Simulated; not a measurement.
# Cost against accuracy in the optics of TiBr2 (model structure), part 2 of 2

Aim: to see which settings the spectrum of TiBr2 (model structure) depends on, and what each costs. The cell was made here by substitution or stacking, whether or not such a phase is known.

DFT, PBE, plane-wave PAW, default files, scalar-relativistic, independent-particle optical response without local fields.

So far. Step 4 (Uniaxial strain, x -2.0 %): The strongest peak goes from 11.5 to 11.6 eV, at 1.9 times the base run's time. Step 6 (Spin-orbit coupling): The strongest peak stays at 11.5 eV, at 8.4 times the base run's time.

### Step 7. Functional r2SCAN (continued)

Level of this step: DFT, r2SCAN, plane-wave PAW, default files, scalar-relativistic, independent-particle optical response without local fields.

The absorbance of the free sheet has structure finer than the step of the table below, so its rows give means over 0.5 eV, whole bins alone (the curve runs from 0.3 to 15 eV). Peaks (eV: height): base run 5.50: 12.1, 8.20: 13.7, 9.90: 16.7, 11.55: 17.9, 12.55: 13.5; functional r2SCAN 6.25: 11.5, 9.00: 12.8, 10.65: 17.3, 12.30: 18.6, 13.30: 14.0.

The runs together. The absorbance of the free sheet by photon energy; means over each step:

| photon energy (eV) | base run (%) | functional r2SCAN (%) |
| --- | --- | --- |
| 1.0 | 0.773 | 0.683 |
| 1.5 | 0.687 | 0.531 |
| 2.0 | 0.443 | 0.411 |
| 2.5 | 0.332 | 0.297 |
| 3.0 | 1.13 | 0.352 |
| 3.5 | 0.873 | 1.13 |
| 4.0 | 0.981 | 0.665 |
| 4.5 | 4.22 | 1.07 |
| 5.0 | 6.76 | 4.42 |
| 5.5 | 11.7 | 5.93 |
| 6.0 | 11.2 | 10.3 |
| 6.5 | 9.24 | 11.2 |
| 7.0 | 5.89 | 9.53 |
| 7.5 | 5.49 | 6.23 |
| 8.0 | 11.9 | 5.72 |
| 8.5 | 11.5 | 8.13 |
| 9.0 | 10.0 | 12.2 |
| 9.5 | 10.1 | 9.93 |
| 10.0 | 14.4 | 9.50 |
| 10.5 | 11.9 | 13.9 |
| 11.0 | 13.9 | 12.9 |
| 11.5 | 16.3 | 14.2 |
| 12.0 | 11.6 | 15.9 |
| 12.5 | 12.4 | 15.1 |
| 13.0 | 11.6 | 11.6 |
| 13.5 | 10.4 | 13.4 |
| 14.0 | 8.40 | 11.1 |
| 14.5 | 5.88 | 10.7 |

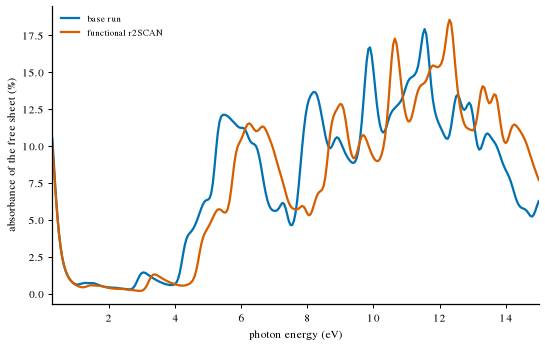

Absorbance of the free sheet against photon energy.

The strongest peak goes from 11.5 to 12.3 eV, at 2.0 times the base run's time.

### Step 8. Sum at the mesh points, 20×20×1

How good is the plain sum over mesh points?

This step: DFT, PBE, plane-wave PAW, default files, scalar-relativistic, independent-particle optical response without local fields.

input.yaml

```yaml
crystal:
  lattice:
    - [3.5062313945, 2.8e-09, 0.0]
    - [-1.7531156997, 3.0364854577, 0.0]
    - [0.0, 0.0, 18.38]
  atoms:
    - { symbol: Br, position: [0.0, 0.0, 0.5918683911] }
    - { symbol: Br, position: [0.6666666667, 0.3333333333, 0.4081316089] }
    - { symbol: Ti, position: [0.3333333333, 0.6666666667, 0.5] }
kpoints:
  mp_grid: { grid: [12, 12, 1] }
scf:
  occupations: { method: fermi_dirac, width: 0.05 }
hamiltonian:
  xc: pbe
  pseudopotentials: { kind: paw }
output:
  optics:
    e_range: [0, 15]
    de: 0.05
    sigma: 0.15
    drude_damping: 0.05
    nscf_kmesh: { grid: [20, 20, 1] }
    kdotp_interpolation: "off"
    bands: { spectra_wanted_up_to: 15 }
```

Started as:

```
> dft run input.yaml --threads 4 --pin off --max-ram 8192MiB --backend cpu --events-out ev --progress --plain --runs-dir out
```

Numbers of over 12 decimals in the logs are rounded to 6 here.

The log of the run:

```text
[...]
Crystal: 3 atoms, lattice volume = 195.685 Å³
Basis set: ecut = 420 eV, 3811 PW (Γ)
Bands: 17, of which v1, the nominal top of the filled ones, is band 13 counted from 1 (12 counted from 0)
[...]
k-points: 19 of 144
[...]
SCF 1 converged in 9 iterations: F = -8069.149528 eV  dr2 = 6.78e-12
[...]
SCF converged after 9 iterations
Free energy (F): -8069.149528 eV
[...]
Fermi energy:    0.685727 eV
[...]
(head of the table of spectra)
# intraband_term = drude
# n_periodic_directions = 2
[...]
# eps1_interband_at_0_completed(xx yy zz) = 162.098664 162.098664 2.643512
# k_sum = mesh_points (output.optics.kdotp_interpolation: off)
# f_sum_interband_n_eff(xx yy zz) = 19.536134 19.536134 20.380098
# f_sum_interband_n_eff_momentum_only(xx yy zz) = 17.762675 17.762675 18.475202
# fermi_ev = 0.676176
# fermi_mp_grid = 20 20 1
# fermi_mp_shift = 0 0 0
# occupation_method = fermi_dirac
# smearing_width_ev = 5e-2
# intraband_participation_number = 80.828970 of 400 mesh points
# intraband_mesh_spread = 0.660441
# drude_damping_ev = 5e-2
[...]
# drude_plasma_energy_ev(xx yy zz) = 2.193373 2.193373 0.000000
# intraband_mesh_error_estimate(xx yy zz lowest highest) = -0.149450 -0.149450 none -0.149450 -0.149450
# f_sum_intraband_n_eff(xx yy zz) = 0.682760 0.682760 0.000000
# f_sum_n_eff(xx yy zz) = 20.218894 20.218894 20.380098 of n_electrons = 26.000000
```

Run time: 5.8 s. Hardware: 4 threads of AMD EPYC 9R45, shared host; peak memory 0.89 GiB; 21 s of CPU time.

This step gave:

```
spectra valid up to    : 21.53 eV
electrons in the f-sum : 20.22
```

The sum runs over mesh points 0.10 Å⁻¹ apart with no interpolation, so peaks are partly noise of the mesh, and the Drude plasma energy, a sum over the Fermi surface, isn't converged.

The absorbance of the free sheet has structure finer than the step of the table below, so its rows give means over 0.5 eV, whole bins alone (the curve runs from 0.3 to 15 eV). Peaks (eV: height): base run 5.50: 12.1, 8.20: 13.7, 9.90: 16.7, 11.55: 17.9, 12.55: 13.5; sum at the mesh points, 20×20×1 5.55: 12.2, 8.15: 13.8, 9.90: 16.7, 11.50: 17.9, 12.60: 14.0.

The runs together. Table of absorbance of the free sheet by photon energy; means over each step:

| photon energy (eV) | base run (%) | sum at the mesh points, 20×20×1 (%) |
| --- | --- | --- |
| 1.0 | 0.773 | 0.726 |
| 1.5 | 0.687 | 0.676 |
| 2.0 | 0.443 | 0.432 |
| 2.5 | 0.332 | 0.327 |
| 3.0 | 1.13 | 1.12 |
| 3.5 | 0.873 | 0.872 |
| 4.0 | 0.981 | 0.971 |
| 4.5 | 4.22 | 4.21 |
| 5.0 | 6.76 | 6.77 |
| 5.5 | 11.7 | 11.8 |
| 6.0 | 11.2 | 11.2 |
| 6.5 | 9.24 | 9.19 |
| 7.0 | 5.89 | 5.91 |
| 7.5 | 5.49 | 5.45 |
| 8.0 | 11.9 | 11.9 |
| 8.5 | 11.5 | 11.6 |
| 9.0 | 10.0 | 9.95 |
| 9.5 | 10.1 | 10.1 |
| 10.0 | 14.4 | 14.1 |
| 10.5 | 11.9 | 12.0 |
| 11.0 | 13.9 | 14.0 |
| 11.5 | 16.3 | 16.2 |
| 12.0 | 11.6 | 11.7 |
| 12.5 | 12.4 | 12.5 |
| 13.0 | 11.6 | 11.3 |
| 13.5 | 10.4 | 10.5 |
| 14.0 | 8.40 | 8.48 |
| 14.5 | 5.88 | 5.92 |

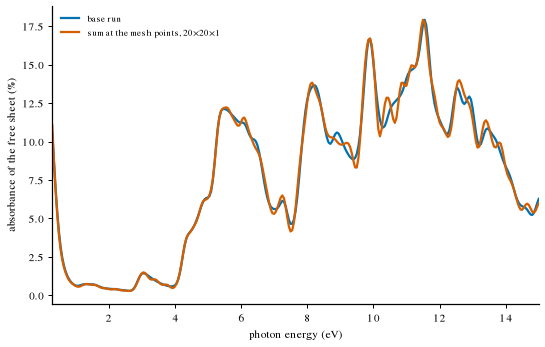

Absorbance of the free sheet against photon energy.

### Step 9. Summary of results

```
strongest absorbance peak : 11.5 eV
peak absorbance           : 17.9 %
```

In the base run the highest peak of the absorbance, the carriers’ rise at the lowest energies apart, is 17.9 % of normally incident light, at 11.55 eV (E ∥ x, up to 15 eV). The carriers' damping of 0.05 eV is typed, not computed; it shapes the response at the lowest energies. The run has no spin polarisation; magnetic order or correlation, untested here, could change the spectrum. In the base run the cell is 18.4 Å high, and the in-plane polarisability is (ε − 1) times that height over 4π; a run in another cell uses its own height. The Fermi-Dirac width of 0.05 eV acts as an electron temperature of 580 K in the carriers' term.

[Logs are printed without paths, hosts, clocks, repeated set-up lines and the standing remarks that a program may print on its own settings, such as how far it seeks lower states.]

[Hosts, paths, dates, database ids (printed as entryN), source tags and the programs' standing remarks are cut or masked in the printed files.]
